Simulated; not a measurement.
# Mg₈HO₈ (charge +1): geometry relaxation (part 2 of 2)

Mg₈HO₈ (defect cell, 17 atoms in the cell, total charge +1); DFT PBE, scalar-relativistic, plane waves, PAW, no spin polarisation; cutoff 420 eV, 2×2×2 k-mesh, Gaussian smearing of 0.05 eV. The structure derives from an entry of the Crystallography Open Database. It belongs to a series of runs on one base structure; here: end point A relaxed.

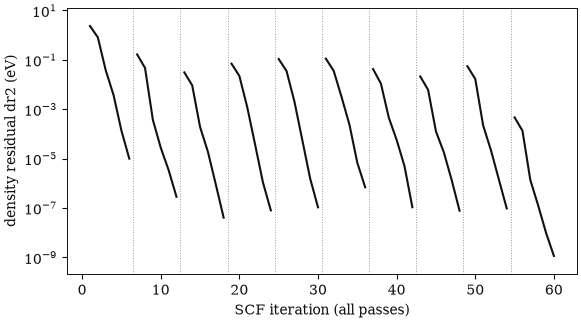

Convergence of the self-consistent field: density residual dr2 against the SCF iteration. The dotted lines part the SCF passes of the relaxation: geometry steps, rejected trials and re-solves on a re-selected basis. The 10 passes take 6 iterations each, 60 in all.

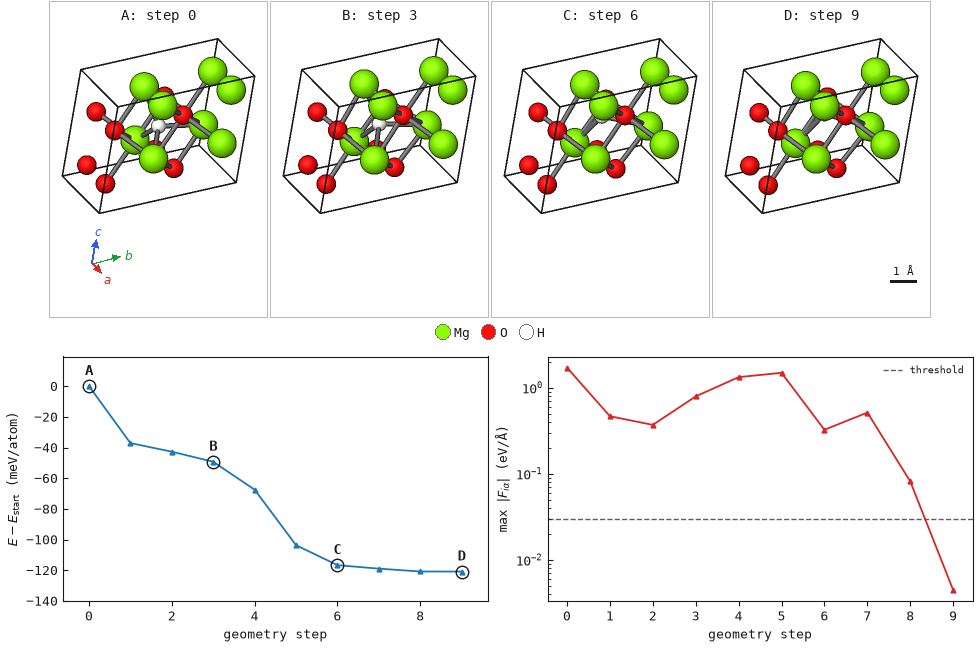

Frames of the relaxation (ball-and-stick view of the cell of the calculation (origin shifted), seen slightly off an axis) above the curves, on which the letters mark them (the first geometry is step 0 here and step 1 in the log).

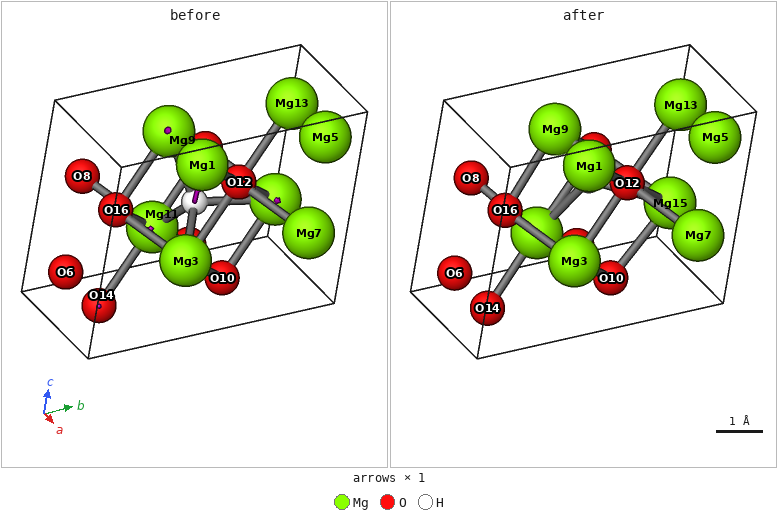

Before (left) and after (right) the relaxation, at one scale (ball-and-stick view of the cell of the calculation (origin shifted), seen slightly off an axis). The pink arrows give the displacements, at true length. The atom that moves furthest is H17 (0.74 Å). By element the largest moves are H 0.74 Å, Mg 0.16 Å, O 0.09 Å. The cell stays as it was. Distances before and after: O4–H17 1.757 → 0.982 Å, Mg3–H17 1.890 → 2.640 Å, O4–Mg11 2.105 → 2.246 Å, Mg11–O14 2.106 → 1.996 Å. New near contacts form: O4–H17 (1.76 → 0.98 Å). Near contacts open: Mg3–H17 (1.89 → 2.64 Å). Among the angles that change: Mg9–O16–Mg11 90.0° → 98.5°, Mg11–H17–Mg15 110.2° → 117.9°, Mg11–O8–Mg15 90.0° → 82.7°. After 9 geometry steps the energy has fallen by 121 meV per atom. The largest force component goes from 1.7 to 0.0045 eV/Å. (Atoms are counted from 1 in the order of the input.)

```
SCF converged after 6 iterations
Free energy (F): -19977.436978 eV
Harris-Foulkes:  -19977.436978 eV  (|F-HF|=8.48e-10)
Internal energy: -19977.436978 eV  (E = F + TS)
E sigma→0 (E₀):  -19977.436978 eV
Fermi energy:    10.426566 eV
--- Per-component energies (eV) ---
  E_band       = -2332.845798
  E_kinetic    = 2052.901377
  E_local      = -12844.486533  (includes V_loc(G=0)·N_el)
  E_nonlocal   = 1142.861917
  E_hartree    = 4449.391284
  E_xc         = -843.549046
  E_vxc        = -1080.962489  (∫ρ·V_xc dr)
  E_paw        = -3601.239489  (= ΣΔE_a)
  E_vpaw       = -501.961645  (= ΣTr[D̂ρ^β])
  E_aug_tail   = 0.018759  (compensation charges beyond the density's cutoff)
  E_ewald      = -10333.335247
  E_smearing   = -0.000000  (= −TS)
  E_closure    = -0.000000  (closes the sum)
  E_deformation_potential = 18.573318  (in the stress; not in F)
  Σ components = -19977.436978   (vs F -19977.436978, Δ=0.00e0)
--- Forces (eV/Å), atoms counted from 1 ---
  atom   1  Mg     0.00085645    -0.00087039     0.00051864
  atom   2  O     -0.00094499     0.00098671     0.00136182
  atom   3  Mg     0.00248006    -0.00248309    -0.00250726
  atom   4  O     -0.00055549     0.00070524    -0.00033968
  atom   5  Mg    -0.00056706    -0.00088038    -0.00075085
  atom   6  O     -0.00136816     0.00095053     0.00070818
  atom   7  Mg     0.00086903     0.00055392    -0.00075585
  atom   8  O     -0.00089158     0.00136674     0.00068516
  atom   9  Mg     0.00055001     0.00374560    -0.00078785
  atom  10  O      0.00121386     0.00115964    -0.00120468
  atom  11  Mg    -0.00384640    -0.00053996    -0.00077662
  atom  12  O     -0.00115141    -0.00116888    -0.00117247
  atom  13  Mg    -0.00001687     0.00004411    -0.00003276
  atom  14  O      0.00174257    -0.00179218    -0.00154678
  atom  15  Mg     0.00064968    -0.00066511     0.00445551
  atom  16  O      0.00092074    -0.00090625     0.00104825
  atom  17  H      0.00005895    -0.00020596     0.00109845
  max |Σ_I F_I| component: 1.22e-6 eV/Å
--- Relaxed structure (10 steps of the walk, 10 accepted, 0 SCFs on fresh bases) ---
  F+E_penalty+E_count = -19977.43697764 eV   max|allowed force component| = 4.455e-3 eV/Å
  atoms:
    - { symbol: Mg, position: [0.008773841664798459, -0.010590237928995818, 0.0010311265970020431] }
    - { symbol: O, position: [0.25927206907791256, 0.24417763292251612, 0.24839678677035437] }
    - { symbol: Mg, position: [0.0030944018173225726, -0.0013917012374675079, 0.49927081168049114] }
    - { symbol: O, position: [0.2582205235813081, 0.2469232235418929, 0.7475476256261806] }
    - { symbol: Mg, position: [0.008766784602685207, 0.500366842901676, 0.0010397424465145022] }
    - { symbol: O, position: [0.2592712141071743, 0.7477386831843962, 0.2483962183259112] }
    - { symbol: Mg, position: [0.00876642848814238, 0.5003679229267693, 0.4900707868937266] }
    - { symbol: O, position: [0.25927120470797405, 0.7477384727731758, 0.7448378864648817] }
    - { symbol: Mg, position: [0.5164479437568599, -0.019661550871931194, 0.0224701805513374] }
    - { symbol: O, position: [0.7532942667762694, 0.2472788629016906, 0.25171793058739045] }
    - { symbol: Mg, position: [0.5164448261737283, -0.019655249916415624, 0.4809928763078084] }
    - { symbol: O, position: [0.7532908603724726, 0.24727732529140617, 0.7479533756026142] }
    - { symbol: Mg, position: [0.508485262190371, 0.4968187098789862, -0.0025305384631458816] }
    - { symbol: O, position: [0.768081717920077, 0.7435908161763192, 0.24428827827441169] }
    - { symbol: Mg, position: [0.5164259185982156, 0.5217374466493132, 0.48104021194926794] }
    - { symbol: O, position: [0.7532649789706559, 0.7510978207969118, 0.7479415456825456] }
    - { symbol: H, position: [0.46013825719403134, 0.17947618000975618, 0.6803257547027087] }
```

**Trajectory as extended XYZ (Å, eV, eV/Å), 6 of the 10 frames kept, from step=1 to step=10**
```
17
Lattice="0.0000 4.2110 4.2110 4.2110 0.0000 4.2110 4.2110 4.2110 0.0000" Properties=species:S:1:pos:R:3:forces:R:3 step=1 energy=-19975.38223
Mg    0.0000    0.0000    0.0000   -0.6437   0.6692  -0.7967
O     2.1055    2.1055    2.1055   -0.0052   0.0043  -0.0007
Mg    2.1055    2.1055    0.0000   -1.2156   1.1822   1.2762
O     4.2110    4.2110    2.1055   -0.6874   0.7018   0.6623
Mg    2.1055    0.0000    2.1055    0.8022   0.7207   0.6483
O     4.2110    2.1055    4.2110    0.0010   0.0032   0.0056
Mg    4.2110    2.1055    2.1055   -0.7235  -0.8052   0.6766
O     6.3165    4.2110    4.2110   -0.0034  -0.0012   0.0049
Mg    0.0000    2.1055    2.1055    1.5877   1.7101  -1.5164
O     2.1055    4.2110    4.2110    0.4570   0.4308  -0.4729
Mg    2.1055    4.2110    2.1055   -1.6403  -1.5217  -1.4146
O     4.2110    6.3165    4.2110   -0.4625  -0.4909  -0.5181
Mg    2.1055    2.1055    4.2110    0.6611  -0.6359  -0.7071
O     4.2110    4.2110    6.3165    0.0038  -0.0047  -0.0025
Mg    4.2110    4.2110    4.2110    1.3168  -1.3529   1.5309
O     6.3165    6.3165    6.3165    0.5845  -0.5730   0.5202
H     3.1923    5.2473    3.0934   -0.0324  -0.0368   0.1038
17
Lattice="0.0000 4.2110 4.2110 4.2110 0.0000 4.2110 4.2110 4.2110 0.0000" Properties=species:S:1:pos:R:3:forces:R:3 step=3 energy=-19976.10850
Mg   -0.0210    0.0203   -0.0168    0.0506  -0.0433  -0.0328
O     2.1116    2.1008    2.1052   -0.0216   0.0214  -0.0127
Mg    2.0631    2.1452    0.0475    0.1167  -0.1119  -0.1163
O     4.1546    4.2696    2.1582   -0.2823   0.2780   0.2870
Mg    2.1215    0.0181    2.1256    0.0499  -0.0076  -0.0370
O     4.2134    2.1052    4.2069    0.0040   0.0095   0.0103
Mg    4.1936    2.0902    2.1243   -0.0002  -0.0587  -0.0219
O     6.3158    4.2076    4.2094   -0.0033   0.0014   0.0038
Mg    0.0653    2.1808    2.0457   -0.0386  -0.0020   0.0422
O     2.1343    4.2355    4.1792   -0.0712  -0.0475   0.0896
Mg    2.0336    4.1490    2.0518    0.0152   0.0505   0.0499
O     4.1825    6.2835    4.1730    0.0147   0.0358   0.0633
Mg    2.1263    2.0840    4.1916   -0.0690   0.0754   0.0503
O     4.2021    4.2213    6.3231    0.0355  -0.0364  -0.0325
Mg    4.2591    4.1601    4.2769   -0.0718   0.0759  -0.0410
O     6.3625    6.2725    6.3521    0.0305  -0.0393   0.0676
H     3.2058    5.2357    3.0717    0.2409  -0.2010  -0.3696
17
Lattice="0.0000 4.2110 4.2110 4.2110 0.0000 4.2110 4.2110 4.2110 0.0000" Properties=species:S:1:pos:R:3:forces:R:3 step=5 energy=-19976.52960
Mg   -0.0297    0.0286   -0.0132    0.1596  -0.1613  -0.1194
O     2.1037    2.1094    2.1018    0.0400  -0.0380   0.0626
Mg    2.0829    2.1259    0.0292    0.2593  -0.2454  -0.2737
O     4.1096    4.3149    2.2010   -1.0300   1.0470   0.9822
Mg    2.1202    0.0261    2.1361    0.1387  -0.1380  -0.1522
O     4.2176    2.1154    4.2150   -0.0640  -0.0456  -0.0529
Mg    4.1850    2.0907    2.1350    0.1351  -0.1445  -0.1510
O     6.3063    4.2039    4.2174    0.0496   0.0647  -0.0550
Mg    0.0662    2.2163    2.0474   -0.1644   0.1360   0.1574
O     2.1187    4.2252    4.1961   -0.2339  -0.1452   0.2631
Mg    1.9997    4.1500    2.0553   -0.1313   0.1605   0.1408
O     4.1917    6.2963    4.1876    0.1460   0.2334   0.2742
Mg    2.1192    2.0908    4.2009   -0.2159   0.2112   0.2120
O     4.1921    4.2316    6.3327   -0.0161   0.0163   0.0189
Mg    4.2506    4.1687    4.3059   -0.1452   0.1575   0.1039
O     6.3592    6.2753    6.3488   -0.2283   0.2175  -0.1099
H     3.3315    5.1104    2.9283    1.3007  -1.3260  -1.3009
17
Lattice="0.0000 4.2110 4.2110 4.2110 0.0000 4.2110 4.2110 4.2110 0.0000" Properties=species:S:1:pos:R:3:forces:R:3 step=6 energy=-19977.14473
Mg   -0.0320    0.0313   -0.0156    0.1196  -0.1246  -0.0788
O     2.0956    2.1174    2.1059    0.0272  -0.0256   0.0673
Mg    2.0950    2.1153    0.0147    0.1866  -0.1763  -0.2080
O     4.1008    4.3232    2.2101   -1.0332   1.0516   0.9754
Mg    2.1232    0.0296    2.1389    0.0883  -0.1301  -0.1203
O     4.2125    2.1219    4.2213   -0.0652  -0.0270  -0.0323
Mg    4.1813    2.0876    2.1383    0.1310  -0.0896  -0.1263
O     6.3006    4.2096    4.2228    0.0275   0.0636  -0.0312
Mg    0.0541    2.2380    2.0576   -0.1587   0.2009   0.1375
O     2.1036    4.2238    4.2127   -0.1689  -0.1068   0.1861
Mg    1.9777    4.1617    2.0639   -0.2045   0.1463   0.1135
O     4.1945    6.3125    4.2060    0.1229   0.1869   0.2102
Mg    2.1044    2.1058    4.2159   -0.1695   0.1624   0.1829
O     4.1832    4.2403    6.3415   -0.0124   0.0128   0.0142
Mg    4.2416    4.1789    4.3271   -0.0976   0.1090   0.1915
O     6.3404    6.2934    6.3443   -0.2404   0.2347  -0.1481
H     3.4478    4.9889    2.8202    1.4470  -1.4880  -1.3333
17
Lattice="0.0000 4.2110 4.2110 4.2110 0.0000 4.2110 4.2110 4.2110 0.0000" Properties=species:S:1:pos:R:3:forces:R:3 step=8 energy=-19977.40463
Mg   -0.0316    0.0319   -0.0177   -0.0239   0.0238   0.0906
O     2.0844    2.1280    2.1169   -0.0139   0.0107   0.0207
Mg    2.1022    2.1102    0.0024    0.0044  -0.0110   0.0058
O     4.1357    4.2860    2.1818    0.5138  -0.5091  -0.5109
Mg    2.1271    0.0328    2.1392   -0.1067   0.0109   0.0150
O     4.1993    2.1289    4.2298   -0.0100   0.0135   0.0282
Mg    4.1779    2.0832    2.1397   -0.0068   0.1134   0.0108
O     6.2946    4.2237    4.2297   -0.0198   0.0056   0.0313
Mg    0.0339    2.2560    2.0743   -0.0578   0.1043   0.0477
O     2.0854    4.2252    4.2335    0.0739   0.0387  -0.0951
Mg    1.9585    4.1803    2.0772   -0.1086   0.0491   0.0384
O     4.1961    6.3338    4.2310   -0.0322  -0.0602  -0.0900
Mg    2.0820    2.1291    4.2368    0.0269  -0.0276  -0.0192
O     4.1737    4.2493    6.3519    0.0099  -0.0091  -0.0101
Mg    4.2309    4.1915    4.3468   -0.0204   0.0206   0.1107
O     6.3096    6.3232    6.3366    0.0469  -0.0382   0.0127
H     3.5645    4.8663    2.7155   -0.2757   0.2646   0.3133
17
Lattice="0.0000 4.2110 4.2110 4.2110 0.0000 4.2110 4.2110 4.2110 0.0000" Properties=species:S:1:pos:R:3:forces:R:3 step=10 energy=-19977.43698
Mg   -0.0403    0.0413   -0.0076    0.0009  -0.0009   0.0005
O     2.0742    2.1378    2.1200   -0.0009   0.0010   0.0014
Mg    2.0966    2.1155    0.0072    0.0025  -0.0025  -0.0025
O     4.1877    4.2353    2.1272   -0.0006   0.0007  -0.0003
Mg    2.1114    0.0413    2.1440   -0.0006  -0.0009  -0.0008
O     4.1947    2.1378    4.2405   -0.0014   0.0010   0.0007
Mg    4.1707    2.1006    2.1440    0.0009   0.0006  -0.0008
O     6.2852    4.2283    4.2405   -0.0009   0.0014   0.0007
Mg    0.0118    2.2694    2.0920    0.0006   0.0037  -0.0008
O     2.1013    4.2321    4.2134    0.0012   0.0012  -0.0012
Mg    1.9427    4.2002    2.0920   -0.0038  -0.0005  -0.0008
O     4.1909    6.3217    4.2134   -0.0012  -0.0012  -0.0012
Mg    2.0814    2.1306    4.2333    0.0000   0.0000   0.0000
O     4.1600    4.2631    6.3657    0.0017  -0.0018  -0.0015
Mg    4.2227    4.2003    4.3717    0.0006  -0.0007   0.0045
O     6.3125    6.3216    6.3349    0.0009  -0.0009   0.0010
H     3.6206    4.8025    2.6934    0.0001  -0.0002   0.0011
```

The run was set up as follows.

**Input**
```yaml
crystal:
  lattice:
    - [0.0, 4.211, 4.211]
    - [4.211, 0.0, 4.211]
    - [4.211, 4.211, 0.0]
  atoms:
    - { symbol: Mg, position: [0.0, 0.0, 0.0] }
    - { symbol: O, position: [0.25, 0.25, 0.25] }
    - { symbol: Mg, position: [0.0, 0.0, 0.5] }
    - { symbol: O, position: [0.25, 0.25, 0.75] }
    - { symbol: Mg, position: [0.0, 0.5, 0.0] }
    - { symbol: O, position: [0.25, 0.75, 0.25] }
    - { symbol: Mg, position: [0.0, 0.5, 0.5] }
    - { symbol: O, position: [0.25, 0.75, 0.75] }
    - { symbol: Mg, position: [0.5, 0.0, 0.0] }
    - { symbol: O, position: [0.75, 0.25, 0.25] }
    - { symbol: Mg, position: [0.5, 0.0, 0.5] }
    - { symbol: O, position: [0.75, 0.25, 0.75] }
    - { symbol: Mg, position: [0.5, 0.5, 0.0] }
    - { symbol: O, position: [0.75, 0.75, 0.25] }
    - { symbol: Mg, position: [0.5, 0.5, 0.5] }
    - { symbol: O, position: [0.75, 0.75, 0.75] }
    - { symbol: H, position: [0.6113105, 0.1232912, 0.6347906] }
total_charge: 1
basis:
  ecutwfc: 420.0
kpoints:
  mp_grid: { grid: [2, 2, 2] }
hamiltonian:
  xc: pbe
scf:
  occupations: { method: gaussian, width: 0.05 }
  lower_state_search: "off"
relax:
  f_tol: 0.03
  max_steps: 60
  adjacent_minimum: "off"
```

Launch command:
```bash
dft run input.yaml --threads 1 --pin off --max-ram 3072MiB --backend cpu --events-out ev --progress --plain --runs-dir out
```

**Summary**

- outcome: converged
- electrons treated: 128
- free energy: −19977.4370 eV
- Fermi energy: 10.427 eV
- final volume: 149.34 Å³
- largest force (length of the vector) at the end: 0.005 eV/Å
- hardware: 1 thread of Intel Xeon @ 2.90GHz (Ice Lake), 176 GiB of memory available, shared host
- wall time: 42 s
- peak memory: 0.45 GiB

The k-point mesh may be coarse for a cell of this size, so the results may not be converged.
